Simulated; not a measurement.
Single-point calculation, with input and output: LaNiBN

- system: LaNiBN (P4/nmm, 8 atoms in the cell)
- method: DFT PBE, scalar-relativistic, plane waves, PAW, spin-polarised

The structure derives from an entry of the Crystallography Open Database. Figures and captions count atoms from 1; the log counts them from 0 in places.

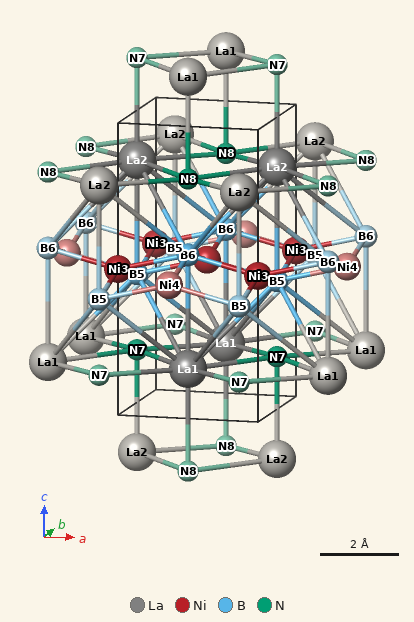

*The structure (ball-and-stick view of the cell of the calculation, seen slightly off an axis; neighbours outside the cell are drawn fainter; atoms are numbered from 1 in the order of the input). An atom can appear more than once, as a periodic image.*

### Input
```yaml
crystal:
  lattice:
    - [3.74239263, 0.0, 0.0]
    - [0.0, 3.74239263, 0.0]
    - [0.0, 0.0, 7.6653833]
  atoms:
    - { symbol: La, position: [0.5, 0.0, 0.17] }
    - { symbol: La, position: [0.0, 0.5, 0.83] }
    - { symbol: Ni, position: [0.0, 0.0, 0.5], spin: 2.0 }
    - { symbol: Ni, position: [0.5, 0.5, 0.5], spin: 2.0 }
    - { symbol: B, position: [0.0, 0.5, 0.44] }
    - { symbol: B, position: [0.5, 0.0, 0.56] }
    - { symbol: "N", position: [0.0, 0.5, 0.18] }
    - { symbol: "N", position: [0.5, 0.0, 0.82] }
basis:
  ecutwfc: 420
kpoints:
  mp_grid: { grid: [6, 6, 4] }
hamiltonian:
  xc: pbe
scf:
  occupations: { method: gaussian, width: 0.1 }
  lower_state_search: "off"
output:
  forces: true
  stress: true
  eigenvalues: true
  populations: true
magnetization:
  spin_polarized: true
```

Command:
```bash
dft run input.yaml --threads 8 --pin off --max-ram 14336MiB --backend cpu --events-out ev --progress --plain --runs-dir out
```

### What the program printed
```
La: projections on atomic orbitals take those of the free atom [Kr 4d10] 4f0 5s2 5p6 5d1 6s2, of charge +0.00 (hamiltonian.pseudopotentials.projection_atoms); the dataset's partial waves leave at most 1.9e-5 of an orbital's norm unspanned inside its sphere
Engine: dft, aarch64-unknown-linux-gnu
Pseudopotentials: kind: paw
Pseudopotential: La, paw, valence charge 11, recommended cutoff 420 eV (normal), La.paw
Pseudopotential: Ni, paw, valence charge 18, recommended cutoff 420 eV (normal), Ni.paw
Pseudopotential: B, paw, valence charge 3, recommended cutoff 420 eV (normal), B.paw
Pseudopotential: N, paw, valence charge 5, recommended cutoff 420 eV (normal), N.paw
Functional definition: PBE
  parameter kappa = 0.804
  parameter beta = 0.06672455060314922
  exchange = pbe_x(kappa = kappa, mu = beta*pi^2/3)
  correlation = pbe_c(beta = beta)
Crystal: 8 atoms, lattice volume = 107.358 Å³
Basis set: ecut = 420 eV, 2073 PW (Γ), exchange–correlation on 54×54×108 points (8 copies of the dense FFT grid, shifted against one another)
Bands: 47, of which v1, the nominal top of the filled ones, is band 37 counted from 1 (36 counted from 0)
Symmetry: 16 space group operations
Space group: P4/nmm (ITA 129), of the structure as read, at distance tolerance 4.8e-5 Å
Magnetic group: BNS 129.411 (UNI 1071), of the structure as read, at distance tolerance 4.8e-5 Å
k-points: 30 of 144
Non-local potential: La, projectors of the file, l = 0: 3, l = 1: 2, l = 2: 2, l = 3: 3
Non-local potential: Ni, projectors of the file, l = 0: 3, l = 1: 2, l = 2: 3, l = 3: 1
Non-local potential: B, projectors of the file, l = 0: 2, l = 1: 2, l = 2: 1
Non-local potential: N, projectors of the file, l = 0: 2, l = 1: 2, l = 2: 1
PAW form: soft (Blöchl's): semilocal exchange-correlation on the pseudo side does not see the compensation charge
PAW one-centre angular grid: La, 590 points (default); XC on 64 Gauss nodes
PAW one-centre angular grid: Ni, 590 points (default); XC on 64 Gauss nodes
PAW one-centre angular grid: B, 110 points (default); XC on 64 Gauss nodes
PAW one-centre angular grid: N, 110 points (default); XC on 64 Gauss nodes
Initial density: superposition of atomic densities (chi_scale 0.1, normalization cell, long waves kept (reshape's long-wave potential 0.17 eV rms))
Starting moments: Σ|m| = 4 μB on 2 of 8 sites
Initial wavefunctions: pseudopotential atomic-orbital guess
Functional: x = pbe(κ = 0.804, μ = 0.2195149727645171), c = pbe(β = 0.06672455060314922)
SCF iter   1: F=—  HF=-25263.613196 eV  |F-HF|=—  |Δ(HF+E_count)|=         —  Δρ=1.17e-1 (↑1.17e-1 ↓4.64e-2)  dr2=1.23e1  dr2_m=4.42e0  M=1.370 μB ∫|m|=2.097 μB  β_m=0.30  ethr=3.10e-3  ⟨swp⟩=5.6  Hψ=10326  notcnv=0
preconditioner: auto → Kerker (q_TF=auto, 2.564 Å⁻¹)  [metal: Δε(μ)=0.059 eV  Ē_g=8.700 eV  σ=0.100 eV  W_gap=0.32  n_scr=38 (ndim 8)  ℏωp=26.3 eV  f_vac=0.000  D(μ)=2.38/eV (n_scr^D=16)]
spin=Collinear: Kerker preconditioning applied to the charge; magnetization (m = ρ↑ − ρ↓) channel mixes plain (no charge-response kernel on spin).
SCF iter   2: F=—  HF=-25263.038317 eV  |F-HF|=—  |Δ(HF+E_count)|=   5.75e-1  Δρ=1.35e-1 (↑6.07e-2 ↓1.35e-1)  dr2=5.61e0  dr2_m=8.94e0  M=0.656 μB ∫|m|=1.154 μB  β_m=0.30  ethr=3.10e-3  ⟨swp⟩=4.4  Hψ=6839  notcnv=0  defer=256
Mixer restart at iter 2: flushing history
spin-set hold released at iteration 2 (the charge has settled, or the pull on large starting moments outlasts its swing): the magnetisation degrees of freedom join the quasi-Newton model from the next iteration; the mixer history was flushed
SCF iter   3: F=—  HF=-25263.099628 eV  |F-HF|=—  |Δ(HF+E_count)|=   6.13e-2  Δρ=7.86e-2 (↑7.86e-2 ↓4.23e-2)  dr2=2.35e0  dr2_m=3.29e0  M=0.951 μB ∫|m|=1.427 μB  β_m=0.39  ethr=3.10e-3  ⟨swp⟩=3.7  Hψ=5814  notcnv=0  defer=275
SCF iter   4: F=—  HF=-25263.484281 eV  |F-HF|=—  |Δ(HF+E_count)|=   3.85e-1  Δρ=8.96e-2 (↑2.96e-2 ↓8.96e-2)  dr2=3.52e0  dr2_m=3.35e0  M=0.316 μB ∫|m|=0.773 μB  β_m=0.33  ethr=3.10e-3  ⟨swp⟩=3.6  Hψ=4633  notcnv=0  defer=270
SCF iter   5: F=—  HF=-25263.455073 eV  |F-HF|=—  |Δ(HF+E_count)|=   2.92e-2  Δρ=3.70e-2 (↑2.92e-2 ↓3.70e-2)  dr2=2.09e-1  dr2_m=1.05e0  M=0.220 μB ∫|m|=0.576 μB  β_m=0.73  ethr=3.10e-3  ⟨swp⟩=2.8  Hψ=4336  notcnv=0  defer=268
SCF iter   6: F=—  HF=-25263.594146 eV  |F-HF|=—  |Δ(HF+E_count)|=   1.39e-1  Δρ=8.06e-3 (↑3.79e-3 ↓8.06e-3)  dr2=5.60e-2  dr2_m=2.36e-2  M=-0.067 μB ∫|m|=0.074 μB  β_m=0.70  ethr=2.82e-4  ⟨swp⟩=2.9  Hψ=4851  notcnv=0  defer=276
SCF iter   7: F=—  HF=-25263.598445 eV  |F-HF|=—  |Δ(HF+E_count)|=   4.30e-3  Δρ=4.72e-3 (↑2.78e-3 ↓4.72e-3)  dr2=4.06e-2  dr2_m=1.59e-3  M=-0.024 μB ∫|m|=0.027 μB  β_m=0.82  ethr=7.57e-5  ⟨swp⟩=2.1  Hψ=4338  notcnv=0  defer=262
SCF iter   8: F=—  HF=-25263.595880 eV  |F-HF|=—  |Δ(HF+E_count)|=   2.57e-3  Δρ=7.76e-4 (↑6.73e-4 ↓7.76e-4)  dr2=1.44e-3  dr2_m=7.62e-5  M=-0.007 μB ∫|m|=0.009 μB  β_m=0.83  ethr=5.48e-5  ⟨swp⟩=2.0  Hψ=3774  notcnv=0  defer=262
SCF iter   9: F=—  HF=-25263.595911 eV  |F-HF|=—  |Δ(HF+E_count)|=   3.16e-5  Δρ=6.99e-4 (↑6.99e-4 ↓4.52e-4)  dr2=1.29e-3  dr2_m=2.99e-5  M=-0.003 μB ∫|m|=0.004 μB  β_m=0.90  ethr=1.94e-6  ⟨swp⟩=2.0  Hψ=3738  notcnv=0  defer=262
SCF iter  10: F=—  HF=-25263.595878 eV  |F-HF|=—  |Δ(HF+E_count)|=   3.33e-5  Δρ=4.27e-4 (↑1.96e-4 ↓4.27e-4)  dr2=4.10e-4  dr2_m=1.53e-5  M=0.001 μB ∫|m|=0.004 μB  β_m=0.72  ethr=1.74e-6  ⟨swp⟩=1.1  Hψ=2571  notcnv=0  defer=262
SCF iter  11: F=—  HF=-25263.595836 eV  |F-HF|=—  |Δ(HF+E_count)|=   4.15e-5  Δρ=2.68e-4 (↑1.23e-4 ↓2.68e-4)  dr2=3.58e-5  dr2_m=3.62e-5  M=0.002 μB ∫|m|=0.004 μB  β_m=0.69  ethr=5.54e-7  ⟨swp⟩=1.6  Hψ=2777  notcnv=0  defer=262
SCF iter  12: F=—  HF=-25263.595853 eV  |F-HF|=—  |Δ(HF+E_count)|=   1.62e-5  Δρ=5.33e-5 (↑3.24e-5 ↓5.33e-5)  dr2=9.88e-6  dr2_m=2.42e-7  M=0.000 μB ∫|m|=0.000 μB  β_m=0.82  ethr=4.84e-8  ⟨swp⟩=2.1  Hψ=3481  notcnv=0  defer=261
SCF iter  13: F=—  HF=-25263.595852 eV  |F-HF|=—  |Δ(HF+E_count)|=   5.71e-7  Δρ=2.03e-5 (↑2.03e-5 ↓1.49e-5)  dr2=1.52e-6  dr2_m=8.34e-9  M=-0.000 μB ∫|m|=0.000 μB  β_m=0.90  ethr=1.34e-8  ⟨swp⟩=1.3  Hψ=2587  notcnv=0  defer=261
iter 14 did not close the SCF: its close was put off for a magnetic moment that had not settled (scf_convergence_deferred on its scf_iter line)
SCF iter  14: F=-25263.595852 eV  HF=-25263.595852 eV  |F-HF|=5.15e-9  |Δ(HF+E_count)|=   1.01e-7  Δρ=1.66e-6 (↑1.64e-6 ↓1.66e-6)  dr2=1.15e-8  dr2_m=2.82e-10  M=-0.000 μB ∫|m|=0.000 μB  β_m=0.95  ethr=1.35e-10  ⟨swp⟩=13.5  Hψ=15661  notcnv=0
SCF iter  15: F=-25263.595852 eV  HF=-25263.595852 eV  |F-HF|=2.83e-9  |Δ(HF+E_count)|=   1.44e-9  Δρ=1.12e-6 (↑1.12e-6 ↓1.00e-6)  dr2=3.24e-9  dr2_m=3.76e-11  M=-0.000 μB ∫|m|=0.000 μB  ethr=1.55e-11  ⟨swp⟩=2.0  Hψ=8092  notcnv=0
WARN: the starting moments were not kept: the SCF closed with an absolute magnetisation of 7.7e-6 μB, where they sum to 4 μB in size (2 sites). That is at most 0.1 of that sum. Measured as dr2_m measures the in/out step, that magnetisation stands 6.7e-12 eV from none, at or under the dr2_threshold of 1.0e-7 eV: it is no larger than a step whose dr2_m would equal this threshold. The system may hold no moment; this SCF shows only that its start led to no more than that. To try another start: raise the starting moments (crystal.atoms[].spin, magnetization.per_species, magnetization.initial_magnetization, or on a non-collinear deck that types none of these the spinor_matrix: blocks that start its atoms; where the total moment is fixed, keep their sum and leave initial_magnetization as it is; typed ones take the place of any that the run laid by itself, positive ones on a crystal's lanthanoids without a Hubbard term where scf.initial_density.shell_occupations: [] is typed) or, if the notice of its spin-set hold's release reads "site moments contracting" or "site moments show no strong build", lengthen the hold (scf.mixing.spin_hold: { on: { confirm: 4 } }). Each may lead to a state that holds a moment. A second SCF, from the converged charge density, with the starting moments and any scf.initial_density.shell_occupations laid on it anew, would have followed, and was not run: the deck does not ask for one (magnetization.retry_lost_moments is false, the default). To let it run, set magnetization.retry_lost_moments: true and run the deck again, where that key's refused combinations let it; where memory then withholds it, that run's warning says so.
SCF 1 converged in 15 iterations: F = -25263.595852 eV  dr2 = 3.24e-9
  greatest PAW one-centre occupation: 1.001 electrons in one spin orbital (limit 2), on the Ni atom at site 3 (counted from 0), in its partial waves of l = 1
```

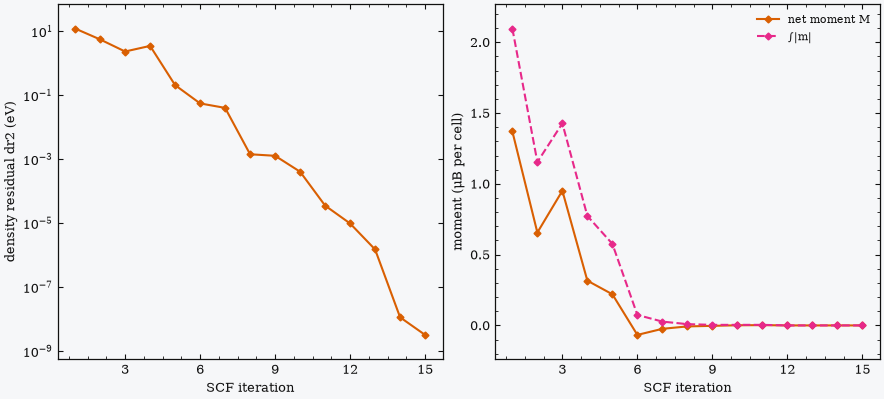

*Convergence of the self-consistent field: density residual dr2 and magnetic moment against the SCF iteration.*

The residual falls almost steadily, with no more than small rises. The net moment goes from 1.4 to 0.0 μB per cell, and ∫|m| falls to zero.

```
SCF converged after 15 iterations
Magnetization: -0.0000 μB (37.0000 up, 37.0000 down)
Absolute magnetization: 0.0000 μB (∫|ρ↑−ρ↓|, with the PAW one-centre terms)
Spin contamination: 0.0000 ħ² per cell (⟨S²⟩ above its minimum at these occupations)
Per-site moments (μB) at R_I (Å): [(1.2648478517012895e-7, 1.0920447364722263), (1.2648478512711037e-7, 1.0920447364722263), (2.6176369505830085e-7, 0.7948420973049289), (2.6176369493772597e-7, 0.7948420973049289), (-5.940599479682469e-7, 0.7948420973049289), (-5.940599480674238e-7, 0.794842097304929), (-8.028661062542966e-7, 0.822112358925), (-8.028661060412684e-7, 0.8221123589249995)]
Free energy (F): -25263.595852 eV
Harris-Foulkes:  -25263.595852 eV  (|F-HF|=2.83e-9)
Internal energy: -25263.587179 eV  (E = F + TS)
E sigma→0 (E₀):  -25263.591516 eV
Entropy (-TS):   -0.008672 eV (-1.084 meV/atom)
Fermi energy:    13.863815 eV
--- Per-component energies (eV) ---
  E_band       = -654.102047
  E_kinetic    = 1307.074248
  E_local      = -12602.431064  (includes V_loc(G=0)·N_el)
  E_nonlocal   = 1576.138553
  E_hartree    = 5515.631495
  E_xc         = -635.845244
  E_vxc        = -747.076931  (∫ρ·V_xc dr)
  E_paw        = -14502.444933  (= ΣΔE_a)
  E_vpaw       = -1219.077900  (= ΣTr[D̂ρ^β])
  E_aug_tail   = 0.001202  (compensation charges beyond the density's cutoff)
  E_ewald      = -5921.711437
  E_smearing   = -0.008672  (= −TS)
  E_closure    = 0.000000  (closes the sum)
  Σ components = -25263.595852   (vs F -25263.595852, Δ=0.00e0)
--- Forces (eV/Å), atoms counted from 1 ---
  atom   1  La    -0.00000000     0.00000000     0.51666053
  atom   2  La     0.00000000     0.00000000    -0.51666053
  atom   3  Ni    -0.00000000     0.00000000    -0.00000000
  atom   4  Ni     0.00000000     0.00000000     0.00000000
  atom   5  B      0.00000000     0.00000000    -3.84666763
  atom   6  B     -0.00000000     0.00000000     3.84666763
  atom   7  N     -0.00000000     0.00000000     0.02895229
  atom   8  N      0.00000000     0.00000000    -0.02895229
  max |Σ_I F_I| component: 4.41e-16 eV/Å
--- Stress (GPa, compression-positive) ---
        8.881164       0.000000       0.000000
        0.000000       8.881164      -0.000000
        0.000000      -0.000000      -6.289353
  P = ⅓ Tr σ = 3.8243 GPa (38.243 kbar)
--- Band table (eV; the first three rows and the last of 60) ---
  k-point 0 ↑: bands = ["-89.8488", "-89.8382", "-50.4699", "-50.4699", "-50.4110", "-50.4110", "-49.8990", "-49.8873", "-18.1976", "-18.0296", "-2.6478", "-1.9560", "-1.7223", "-1.7223", "-1.4110", "-1.4110", "0.4307", "0.8105", "3.8968", "6.6861", "9.1985", "9.9109", "10.2626", "10.3327", "10.3327", "10.5975", "10.5975", "11.7481", "11.7679", "12.0721", "12.3551", "12.3551", "12.5102", "12.5102", "12.6651", "12.7990", "12.7990", "13.6571", "14.5720", "15.3270", "16.1792", "16.5545", "16.5545", "16.6693", "16.6715", "16.8204", "16.9325"]
  k-point 1 ↑: bands = ["-89.8488", "-89.8382", "-50.4699", "-50.4699", "-50.4110", "-50.4110", "-49.8990", "-49.8873", "-18.1969", "-18.0304", "-2.6087", "-2.0311", "-1.7219", "-1.7219", "-1.4115", "-1.4115", "0.5351", "0.8218", "3.7078", "6.6498", "9.5172", "9.9110", "10.3219", "10.3429", "10.3429", "10.5741", "10.5741", "11.7678", "11.7884", "12.2778", "12.3349", "12.3349", "12.5856", "12.5856", "12.6651", "12.7908", "12.7908", "13.4522", "14.4795", "14.7733", "16.1608", "16.5157", "16.5157", "16.6686", "16.6884", "16.8179", "16.9693"]
  k-point 2 ↑: bands = ["-89.8488", "-89.8382", "-50.4699", "-50.4699", "-50.4110", "-50.4110", "-49.8990", "-49.8873", "-18.1961", "-18.0311", "-2.5587", "-2.1150", "-1.7215", "-1.7215", "-1.4120", "-1.4120", "0.6484", "0.8286", "3.5245", "6.6022", "9.9110", "9.9753", "10.2616", "10.3554", "10.3554", "10.5484", "10.5484", "11.7678", "11.8333", "12.3399", "12.3399", "12.6073", "12.6073", "12.6651", "12.7795", "12.8130", "12.8130", "13.2864", "13.4294", "14.9337", "16.1396", "16.4706", "16.4706", "16.6659", "16.6896", "16.8155", "16.9777"]
  k-point 29 ↓: bands = ["-89.8435", "-89.8435", "-50.4763", "-50.4763", "-50.4043", "-50.4043", "-49.8932", "-49.8932", "-17.9579", "-17.9579", "-2.5468", "-2.5468", "-2.0872", "-2.0872", "-2.0701", "-2.0701", "0.6518", "0.6518", "6.9224", "6.9224", "7.3280", "7.3280", "9.7855", "9.7855", "10.1250", "10.1250", "11.4529", "11.4529", "12.0657", "12.0657", "12.1842", "12.1842", "12.7361", "12.7361", "12.7756", "12.7756", "13.1179", "13.1179", "13.5215", "13.5215", "16.3749", "16.3749", "16.6758", "16.6758", "16.7690", "16.7690", "16.8327"]
--- Löwdin populations: 8 sites ---
  site symbol       q [e]    m [muB]
     0     La     10.4204     0.0000
     1     La     10.4204     0.0000
     2     Ni     17.3311     0.0000
     3     Ni     17.3311     0.0000
     4      B      3.5832    -0.0000
     5      B      3.5832    -0.0000
     6      N      5.5507    -0.0000
     7      N      5.5507    -0.0000
  spilling = 0.003099 (of n_electrons = 74.000000)
```

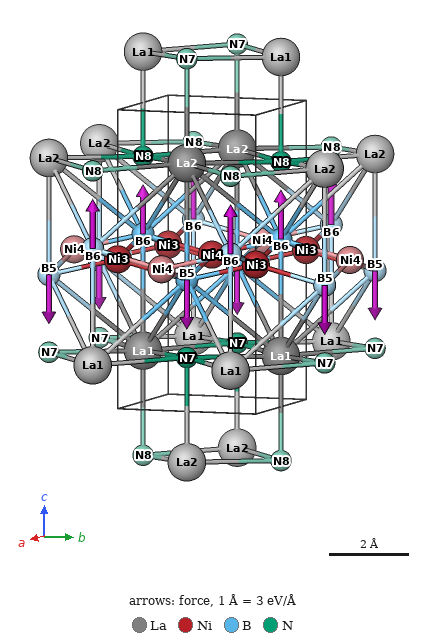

*Forces on the atoms as pink arrows (ball-and-stick view of the cell of the calculation, seen slightly off an axis; neighbours outside the cell are drawn fainter; atoms are numbered from 1 in the order of the input); the smallest are left out.*

The largest act on B5, B6 (3.85 eV/Å). The geometry is not a stationary point of this energy.

### Results in brief

```csv
quantity,value
outcome,converged
space group (tolerance 0.01 Å),P4/nmm (129)
electrons treated,74
free energy,−25263.5959 eV
Fermi energy,13.864 eV
gap on the k-point mesh,none (metallic)
net moment of the cell,0.00 μB
integrated absolute moment,0.00 μB
pressure,3.82 GPa
largest force (length of the vector),3.847 eV/Å
hardware,"8 threads of Arm Neoverse V2, 24 GiB of memory available, shared host"
wall time,5.7 s (CPU time 42 s)
peak memory,0.74 GiB
```

The electronic state found may not be the lowest one. Warnings of the run: some starting moments were not kept.
